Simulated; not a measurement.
# SrZrO₃: conductivity and thermopower by direction

SrZrO₃, tetragonal, space group P4mm (No. 99), with a = 4.111 Å and c = 4.193 Å. The plot compares the c axis with directions perpendicular to it, at 300 K. The bands were computed in the unnamed code with PBEsol on 12 × 12 × 12 k-points. The Boltzmann equation is solved for rigid bands with a constant relaxation time τ.

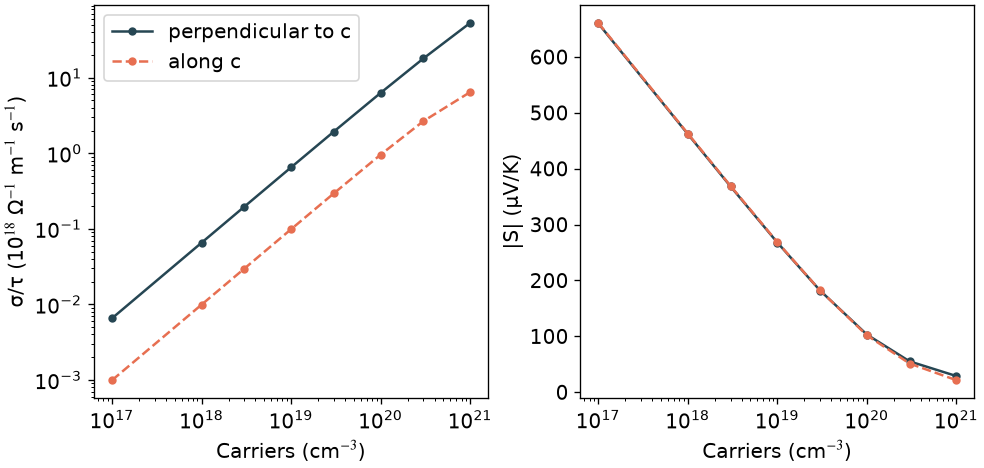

At 10²⁰ electrons per cm³ σ/τ is 6.6 times as large perpendicular to c as along it, while |S| differs by 1 µV/K (103 perpendicular to c, 102 along it). That is typical of a band with unequal masses: the masses set the conductivity in each direction, while the Seebeck coefficient depends mainly on where the Fermi level lies. The ratio is that of σ/τ; a relaxation time that depends on direction would change it. Spin–orbit coupling is left out. Whether SrZrO₃ takes this structure at room conditions isn't tested here.

Measured cost of this study's runs, whether or not they are used above (unnamed code, PBEsol, SrZrO3, 5 atoms, cutoff 600 eV), all on 4 threads of Intel Xeon Platinum 8375C at 2.90GHz (Ice Lake), shared host:

| run | k-mesh | dense mesh | runs | wall time |
| --- | --- | --- | --- | --- |
| SCF | 4×4×4 | – | 1 | 2.5 s |
| cell relaxation | 6×6×6 | – | 2 | 17 to 21 s each |
| SCF, dense-mesh levels and bands, from a saved state | 6×6×6 | 12×12×12 | 1 | 13 s |
| SCF and states at listed k-points, from a saved state | 6×6×6 | – | 2 | 3.6 to 10 s each |

Each time is that of one step. Some steps read the files of earlier runs, which need not all be listed here.
